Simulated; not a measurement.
# Run report: W12C, single-point calculation

System: W12C (slab, 13 atoms in the cell).
Method: DFT, PBE, plane waves, PAW, PAW set soft_1, no spin polarisation.

The structure derives from an entry of the Crystallography Open Database. Figures and captions count atoms from 1; the log counts them from 0 in places.

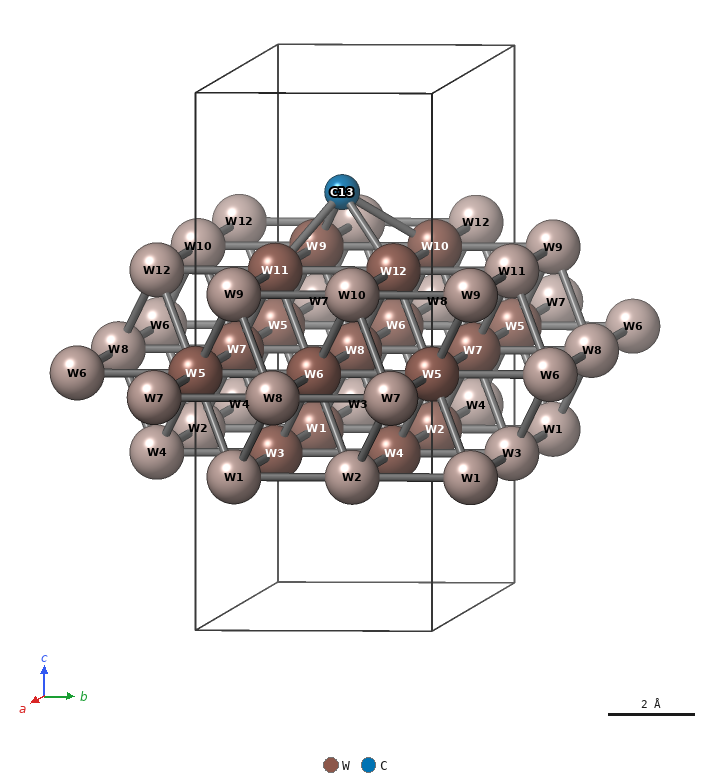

*The structure (ball-and-stick view of the cell of the calculation, with the vacuum cut short, seen slightly off an axis; neighbours outside the cell are drawn fainter; atoms are numbered from 1 in the order of the input). An atom can appear more than once, as a periodic image.*

Near neighbours in the periodic cell (some may lie outside the picture): W has 6 W at 2.70 to 2.76 Å; W has 8 W at 2.70 to 2.76 Å; W has 1 C at 1.83 to 2.75 Å and 6 W at 2.70 to 2.76 Å; C has 4 W at 1.83 to 2.75 Å.

### The input
```yaml
crystal:
  lattice:
    - [5.5143287196, 0.0, 0.0]
    - [-1.8381095732, 5.1989589751, 0.0]
    - [0.0, 0.0, 19.8562160745]
  atoms:
    - { symbol: W, position: [0.25, 0.25, 0.201448251] }
    - { symbol: W, position: [0.25, 0.75, 0.201448251] }
    - { symbol: W, position: [0.75, 0.25, 0.201448251] }
    - { symbol: W, position: [0.75, 0.75, 0.201448251] }
    - { symbol: W, position: [0.0, 0.0, 0.3111437104] }
    - { symbol: W, position: [0.0, 0.5, 0.3111437104] }
    - { symbol: W, position: [0.5, 0.0, 0.3111437104] }
    - { symbol: W, position: [0.5, 0.5, 0.3111437104] }
    - { symbol: W, position: [0.25, 0.25, 0.4208362783] }
    - { symbol: W, position: [0.25, 0.75, 0.4208362783] }
    - { symbol: W, position: [0.75, 0.25, 0.4208362783] }
    - { symbol: W, position: [0.75, 0.75, 0.4208362783] }
    - { symbol: C, position: [0.4166666667, 0.4166666667, 0.4956250708] }
  symmetry: { detect: false }
kpoints:
  mp_grid: { grid: [5, 5, 1] }
hamiltonian:
  xc: pbe
  pseudopotentials: { kind: paw, paw: { folder: soft_1 } }
scf:
  occupations: { method: gaussian, width: 0.1 }
output:
  forces: true
  eigenvalues: true
efield:
  axis: 3
  dipole_correction: true
  ramp_width: 0.04
```

Run on 4 threads of Arm Neoverse N1, 98 GiB of memory available, shared host.

Launched with:
```bash
dft run input.yaml --threads 4 --pin off --max-ram 12288MiB --backend cpu --events-out ev --progress --plain --runs-dir out
```

### The program's output
```
Engine: dft, aarch64-unknown-linux-gnu
Pseudopotentials: kind: paw
Pseudopotential: W, paw, valence charge 14, recommended cutoff 420 eV (normal), [file]
Pseudopotential: C, paw, valence charge 4, recommended cutoff 420 eV (normal), [file]
Functional definition: PBE
  parameter kappa = 0.804
  parameter beta = 0.06672455060314922
  exchange = pbe_x(kappa = kappa, mu = beta*pi^2/3)
  correlation = pbe_c(beta = beta)
Crystal: 13 atoms, lattice volume = 569.253 Å³
Basis set: ecut = 420 eV, 11115 PW (Γ), exchange–correlation on 80×80×270 points (8 copies of the dense FFT grid, shifted against one another)
Bands: 104, of which v1, the nominal top of the filled ones, is band 86 counted from 1 (85 counted from 0)
Symmetry: 1 space group operations
k-points: 13 of 25 (time reversal used)
Non-local potential: W, projectors of the file, l = 0: 3, l = 1: 2, l = 2: 2, l = 3: 1
Non-local potential: C, projectors of the file, l = 0: 2, l = 1: 2, l = 2: 1
PAW form: soft (Blöchl's): semilocal exchange-correlation on the pseudo side does not see the compensation charge
PAW one-centre angular grid: W, 590 points (default); XC on 64 Gauss nodes
PAW one-centre angular grid: C, 110 points (default); XC on 64 Gauss nodes
Initial density: superposition of atomic densities (neutral atoms: chi_scale 0, normalization atom)
Initial wavefunctions: pseudopotential atomic-orbital guess
Functional: x = pbe(κ = 0.804, μ = 0.2195149727645171), c = pbe(β = 0.06672455060314922)
SCF iter   1: F=—  HF=-124874.976229 eV  |F-HF|=—  |Δ(HF+E_count)|=         —  Δρ=4.82e-2  dr2=3.68e1  ethr=3.10e-3  p=0.000 e·Å  D=1.80e-7 V/Å  ΔV_dip=-0.00 eV  dr2_dipole=3.66e0  V_vac-E_F(+/−)=7.07/7.07 eV  ⟨swp⟩=9.1  Hψ=6601  notcnv=0
efield: sawtooth ramp at fractional position 0.8285 (placed from the atoms, in the widest stretch of the axis that holds none; the zero of the levels goes with the place), width 0.0400; the density the first Hamiltonian is built on has a dipole p = 0.000 e·Å; the dipole correction subtracts the counter field D = 1.80e-7 V/Å, which shifts the + side's vacuum level by -0.00 eV against the − side's; the planar-averaged density in the ramp window peaks in size at 3.4e-7 e/Å³
preconditioner: auto → LDOS  [metal: Δε(μ)=0.052 eV  Ē_g=5.086 eV  σ=0.100 eV  W_gap=0.28  n_scr=94 (ndim 8)  ℏωp=13.6 eV  f_vac=0.551  D(μ)=12.76/eV (n_scr^D=80)  β→1.0]
SCF iter   2: F=—  HF=-124870.332093 eV  |F-HF|=—  |Δ(HF+E_count)|=    4.64e0  Δρ=3.29e-2  dr2=1.12e1  ethr=3.10e-3  p=-0.058 e·Å  D=-1.86e-2 V/Å  ΔV_dip=0.37 eV  dr2_dipole=6.45e-1  V_vac-E_F(+/−)=5.67/5.30 eV  ⟨swp⟩=4.0  Hψ=3437  notcnv=0  defer=129
SCF iter   3: F=—  HF=-124868.654291 eV  |F-HF|=—  |Δ(HF+E_count)|=    1.68e0  Δρ=7.27e-3  dr2=5.70e-1  ethr=3.10e-3  p=-0.081 e·Å  D=-2.59e-2 V/Å  ΔV_dip=0.51 eV  dr2_dipole=1.54e-2  V_vac-E_F(+/−)=5.88/5.37 eV  ⟨swp⟩=3.6  Hψ=3121  notcnv=0  defer=131
SCF iter   4: F=—  HF=-124868.594472 eV  |F-HF|=—  |Δ(HF+E_count)|=   5.98e-2  Δρ=2.36e-3  dr2=7.97e-2  ethr=3.32e-4  p=-0.109 e·Å  D=-3.46e-2 V/Å  ΔV_dip=0.69 eV  dr2_dipole=1.50e-4  V_vac-E_F(+/−)=5.81/5.13 eV  ⟨swp⟩=2.0  Hψ=1988  notcnv=0  defer=131
SCF iter   5: F=—  HF=-124868.592738 eV  |F-HF|=—  |Δ(HF+E_count)|=   1.73e-3  Δρ=1.00e-3  dr2=1.23e-2  ethr=4.63e-5  p=-0.123 e·Å  D=-3.92e-2 V/Å  ΔV_dip=0.78 eV  dr2_dipole=1.66e-4  V_vac-E_F(+/−)=5.77/4.99 eV  ⟨swp⟩=2.5  Hψ=2253  notcnv=0  defer=131
SCF iter   6: F=—  HF=-124868.592063 eV  |F-HF|=—  |Δ(HF+E_count)|=   6.76e-4  Δρ=3.21e-4  dr2=1.15e-3  ethr=7.13e-6  p=-0.131 e·Å  D=-4.17e-2 V/Å  ΔV_dip=0.83 eV  dr2_dipole=4.37e-5  V_vac-E_F(+/−)=5.77/4.94 eV  ⟨swp⟩=2.8  Hψ=2049  notcnv=0  defer=131
SCF iter   7: F=—  HF=-124868.592224 eV  |F-HF|=—  |Δ(HF+E_count)|=   1.61e-4  Δρ=1.12e-4  dr2=1.76e-4  ethr=6.67e-7  p=-0.134 e·Å  D=-4.26e-2 V/Å  ΔV_dip=0.85 eV  dr2_dipole=2.44e-8  V_vac-E_F(+/−)=5.76/4.91 eV  ⟨swp⟩=2.7  Hψ=1995  notcnv=0  defer=131
SCF iter   8: F=—  HF=-124868.592254 eV  |F-HF|=—  |Δ(HF+E_count)|=   3.04e-5  Δρ=4.10e-5  dr2=1.96e-5  ethr=1.02e-7  p=-0.136 e·Å  D=-4.32e-2 V/Å  ΔV_dip=0.86 eV  dr2_dipole=9.74e-7  V_vac-E_F(+/−)=5.76/4.90 eV  ⟨swp⟩=2.7  Hψ=1881  notcnv=0  defer=131
SCF iter   9: F=—  HF=-124868.592542 eV  |F-HF|=—  |Δ(HF+E_count)|=   2.88e-4  Δρ=1.43e-5  dr2=1.66e-6  ethr=1.14e-8  p=-0.136 e·Å  D=-4.33e-2 V/Å  ΔV_dip=0.86 eV  dr2_dipole=2.75e-8  V_vac-E_F(+/−)=5.76/4.90 eV  ⟨swp⟩=2.4  Hψ=1919  notcnv=0  defer=131
SCF iter  10: F=—  HF=-124868.592544 eV  |F-HF|=—  |Δ(HF+E_count)|=   1.51e-6  Δρ=5.88e-6  dr2=3.87e-7  ethr=9.67e-10  p=-0.137 e·Å  D=-4.34e-2 V/Å  ΔV_dip=0.86 eV  dr2_dipole=8.59e-9  V_vac-E_F(+/−)=5.76/4.89 eV  ⟨swp⟩=2.9  Hψ=2526  notcnv=0  defer=131
SCF iter  11: F=-124868.592544 eV  HF=-124868.592544 eV  |F-HF|=4.17e-8  |Δ(HF+E_count)|=   1.91e-7  Δρ=1.86e-6  dr2=2.81e-8  ethr=5.81e-11  p=-0.137 e·Å  D=-4.34e-2 V/Å  ΔV_dip=0.86 eV  dr2_dipole=1.18e-9  V_vac-E_F(+/−)=5.76/4.89 eV  ⟨swp⟩=17.2  Hψ=7266  notcnv=0
SCF 1 converged in 11 iterations: F = -124868.592544 eV  dr2 = 2.81e-8
  greatest PAW one-centre occupation: 0.999 electrons in one spin orbital (limit 2), on the W atom at site 8 (counted from 0), in its partial waves of l = 0
```

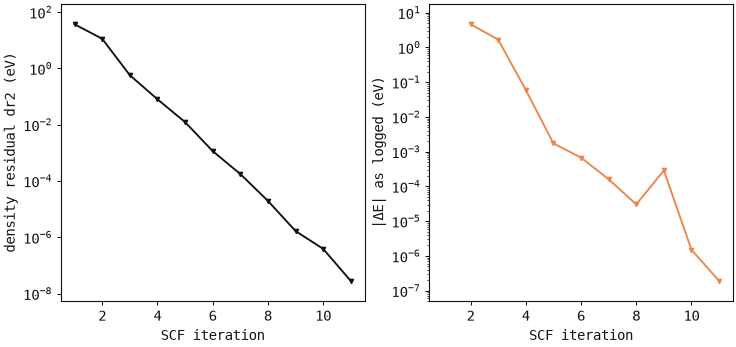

*Convergence of the self-consistent field: density residual dr2 and size of the energy change against the SCF iteration.*

The residual falls at every step.

```
SCF converged after 11 iterations
Free energy (F): -124868.592544 eV
Harris-Foulkes:  -124868.592544 eV  (|F-HF|=4.17e-8)
Internal energy: -124868.546042 eV  (E = F + TS)
E sigma→0 (E₀):  -124868.569293 eV
Entropy (-TS):   -0.046502 eV (-3.577 meV/atom)
Fermi energy:    4.177304 eV
Dipole field:    D = -0.043463 V/Å  (p = -0.136729 e·Å, saw-weighted, corrected)
Work function:   Φ+ = 5.7565 eV   Φ− = 4.8935 eV
Levels:          The Fermi level and band energies are counted from a zero that moves with the ramp; work functions are not
--- Per-component energies (eV) ---
  E_band       = -4034.700098
  E_kinetic    = 5119.439471
  E_local      = -145703.063847  (includes V_loc(G=0)·N_el)
  E_nonlocal   = -275.377918
  E_hartree    = 70798.176707
  E_xc         = -3242.353056
  E_vxc        = -2811.010341  (∫ρ·V_xc dr)
  E_paw        = -103032.925655  (= ΣΔE_a)
  E_vpaw       = -1956.142651  (= ΣTr[D̂ρ^β])
  E_aug_tail   = 0.001794  (compensation charges beyond the density's cutoff)
  E_efield     = 0.002971  (sawtooth field / dipole correction)
  E_vefield    = -4.907841  (∫n·V_field dr)
  E_ewald      = 51467.553490
  E_smearing   = -0.046502  (= −TS)
  E_closure    = -0.000000  (closes the sum)
  Σ components = -124868.592544   (vs F -124868.592544, Δ=0.00e0)
--- Forces (eV/Å), atoms counted from 1 ---
  atom   1  W     -0.05258057    -0.07436009     0.11385745
  atom   2  W      0.01608993    -0.04336688    -0.20599186
  atom   3  W     -0.04624994     0.00071411    -0.20599193
  atom   4  W      0.12824944     0.18137205     0.15271968
  atom   5  W     -0.21198451    -0.29979140    -0.84964530
  atom   6  W     -0.05151797     0.00358348     0.07365125
  atom   7  W      0.02055120    -0.04737727     0.07365127
  atom   8  W      0.16693063     0.23607574    -0.64241170
  atom   9  W     -1.13825766    -1.60973940    -0.87775269
  atom  10  W      0.17507924    -0.62146978     0.60474304
  atom  11  W     -0.64428707    -0.04209033     0.60474308
  atom  12  W     -0.33529839    -0.47418355     1.14784286
  atom  13  C      1.97326658     2.79062031     0.01058752
  max |Σ_I F_I| component: 1.30e-5 eV/Å
--- Band table (eV; the first three rows and the last of 13) ---
  k-point 0: bands = ["-69.9022", "-69.8191", "-69.8181", "-69.8021", "-69.7900", "-69.7826", "-69.7398", "-69.7076", "-69.6815", "-69.6212", "-69.5868", "-69.2686", "-34.7580", "-34.7358", "-34.7111", "-34.6198", "-34.5568", "-34.5467", "-34.3912", "-34.3336", "-34.3079", "-34.2954", "-34.2903", "-34.2576", "-34.1399", "-34.0694", "-34.0005", "-33.9784", "-33.9581", "-33.9304", "-33.8796", "-33.8647", "-33.8288", "-33.8124", "-33.7983", "-33.6108", "-33.6095", "-33.5887", "-33.5868", "-33.5671", "-33.5005", "-33.4824", "-33.4318", "-33.3809", "-33.3781", "-33.3092", "-33.2787", "-33.2433", "-5.6750", "-4.1991", "-2.1436", "-1.7778", "-1.5317", "-1.4741", "-1.3849", "-1.3040", "-1.1983", "-0.9579", "-0.8725", "-0.2339", "-0.1100", "0.0151", "0.8321", "0.9561", "1.0008", "1.0052", "1.0422", "1.1843", "1.3090", "1.5074", "1.5538", "2.0234", "2.1219", "2.6701", "2.7761", "2.8255", "3.0749", "3.2488", "3.3413", "3.5098", "3.7601", "4.1754", "4.2476", "4.4829", "4.9357", "5.1197", "5.2648", "5.4653", "5.5949", "5.7664", "5.9530", "5.9634", "6.1304", "6.2493", "6.2583", "6.3838", "6.4038", "6.4112", "6.4784", "6.5250", "6.6575", "6.6754", "6.9024", "6.9787"]
  k-point 1: bands = ["-69.8946", "-69.8257", "-69.8129", "-69.8062", "-69.7922", "-69.7785", "-69.7432", "-69.7040", "-69.6817", "-69.6216", "-69.5904", "-69.2691", "-34.7222", "-34.6740", "-34.6616", "-34.5928", "-34.5295", "-34.5061", "-34.3719", "-34.3370", "-34.2967", "-34.2893", "-34.2315", "-34.2084", "-34.1716", "-34.0924", "-34.0228", "-33.9950", "-33.9633", "-33.9490", "-33.8978", "-33.8497", "-33.8103", "-33.7833", "-33.7576", "-33.6834", "-33.6435", "-33.6343", "-33.5993", "-33.5695", "-33.5302", "-33.5010", "-33.4601", "-33.4374", "-33.3806", "-33.3416", "-33.3176", "-33.2712", "-5.5546", "-3.9349", "-1.8634", "-1.6353", "-1.4475", "-1.2060", "-1.1705", "-1.1017", "-0.9667", "-0.7931", "-0.6752", "-0.1501", "0.1824", "0.3038", "0.8968", "1.0241", "1.0306", "1.1332", "1.1888", "1.2432", "1.2719", "1.5476", "1.7268", "1.9919", "2.0511", "2.3231", "2.4335", "2.7056", "2.8670", "3.0896", "3.1882", "3.3346", "3.7620", "3.7895", "3.8828", "4.0951", "4.3210", "4.4628", "4.7952", "4.9523", "5.2483", "5.3992", "5.7939", "5.8580", "5.9196", "5.9647", "6.1066", "6.2011", "6.3329", "6.3762", "6.4936", "6.5510", "6.6350", "6.7285", "6.8881", "6.9744"]
  k-point 2: bands = ["-69.8746", "-69.8458", "-69.8068", "-69.8036", "-69.7984", "-69.7715", "-69.7514", "-69.6949", "-69.6852", "-69.6205", "-69.5976", "-69.2699", "-34.6510", "-34.5979", "-34.5312", "-34.4902", "-34.4750", "-34.4674", "-34.3929", "-34.3522", "-34.2979", "-34.2828", "-34.1869", "-34.1248", "-34.0903", "-34.0824", "-34.0596", "-34.0012", "-33.9559", "-33.9182", "-33.9103", "-33.8927", "-33.8294", "-33.7883", "-33.7659", "-33.7398", "-33.7073", "-33.6670", "-33.6525", "-33.6216", "-33.5919", "-33.5777", "-33.5237", "-33.4970", "-33.4366", "-33.3668", "-33.3528", "-33.2862", "-5.3684", "-3.1932", "-2.2444", "-1.2769", "-0.9204", "-0.6542", "-0.5311", "-0.4743", "-0.4555", "-0.4127", "-0.2246", "-0.1084", "0.4896", "0.7969", "0.9204", "1.0417", "1.0840", "1.1380", "1.1528", "1.2975", "1.4818", "1.7262", "1.7656", "1.9200", "2.0448", "2.2597", "2.3472", "2.4014", "2.5843", "2.7258", "2.8637", "2.9798", "3.0098", "3.1254", "3.2773", "3.3569", "3.6921", "4.0401", "4.3448", "4.4952", "4.6844", "4.8435", "5.1679", "5.4805", "5.6013", "5.6871", "5.8179", "5.8898", "5.9459", "6.1016", "6.1950", "6.2960", "6.3572", "6.3950", "6.4734", "6.6640"]
  k-point 12: bands = ["-69.8749", "-69.8328", "-69.8111", "-69.8025", "-69.7982", "-69.7777", "-69.7546", "-69.6908", "-69.6837", "-69.6232", "-69.6006", "-69.2704", "-34.6339", "-34.5515", "-34.5278", "-34.5133", "-34.4491", "-34.4364", "-34.3790", "-34.2886", "-34.2456", "-34.1966", "-34.1663", "-34.0989", "-34.0813", "-34.0611", "-34.0500", "-33.9975", "-33.9679", "-33.9441", "-33.9324", "-33.8734", "-33.8264", "-33.8097", "-33.7803", "-33.7388", "-33.7262", "-33.7041", "-33.6746", "-33.6316", "-33.5919", "-33.5752", "-33.5716", "-33.5285", "-33.4531", "-33.4324", "-33.4236", "-33.3445", "-5.3835", "-3.2115", "-1.7028", "-1.2362", "-1.0839", "-0.7625", "-0.6142", "-0.5022", "-0.4025", "-0.3836", "-0.3074", "0.1363", "0.6180", "0.8599", "0.9688", "1.0338", "1.0961", "1.2841", "1.3687", "1.4194", "1.5688", "1.8158", "1.9834", "2.1276", "2.2241", "2.3471", "2.5676", "2.6991", "2.8241", "2.8874", "2.9678", "3.0446", "3.2042", "3.3143", "3.4785", "3.6158", "3.8387", "4.1502", "4.2108", "4.2745", "4.5337", "4.7028", "4.8623", "4.9238", "5.0048", "5.1320", "5.2130", "5.6079", "5.6785", "6.0233", "6.2048", "6.3462", "6.4958", "6.5515", "6.6775", "6.9907"]
```

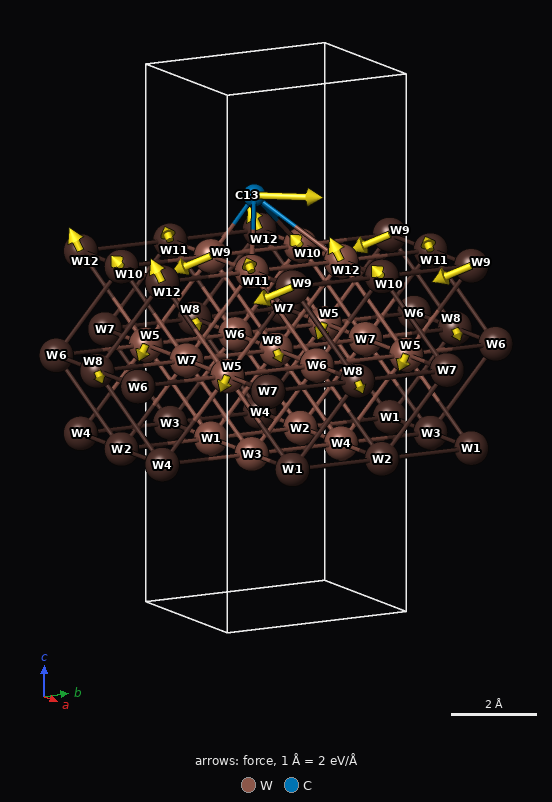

*Forces on the atoms as yellow arrows (ball-and-stick view of the cell of the calculation, with the vacuum cut short, seen slightly off an axis; neighbours outside the cell are drawn fainter; atoms are numbered from 1 in the order of the input); the smallest are left out.*

The largest act on C13 (3.42 eV/Å); W9 (2.16 eV/Å); W12 (1.29 eV/Å). The geometry is not a stationary point of this energy.

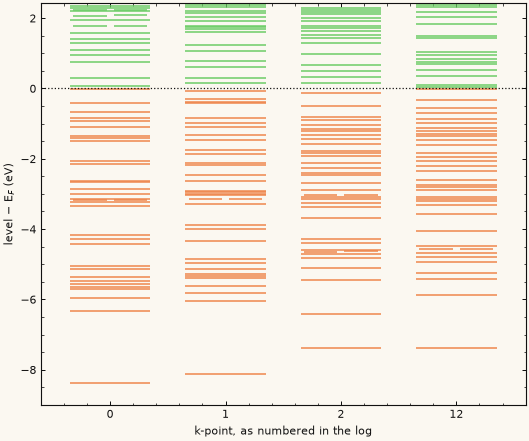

*Kohn–Sham levels near the Fermi level (dotted) at the few k-points that the log prints; levels within 0.02 eV of each other stand side by side.*

The system is metallic on the full mesh.

### Key numbers

```tsv
quantity	value
outcome	converged
electrons treated	172
free energy	−124868.5925 eV
Fermi energy	4.177 eV
gap on the k-point mesh	none (metallic)
largest force (length of the vector)	3.418 eV/Å
wall time	42 s (CPU time 2.7 min)
peak memory	1.6 GiB
```

Settings noted for this run: crystal.symmetry set to {"detect": false}; basis.ecutwfc removed. Spin–orbit coupling is left out, which matters for W.
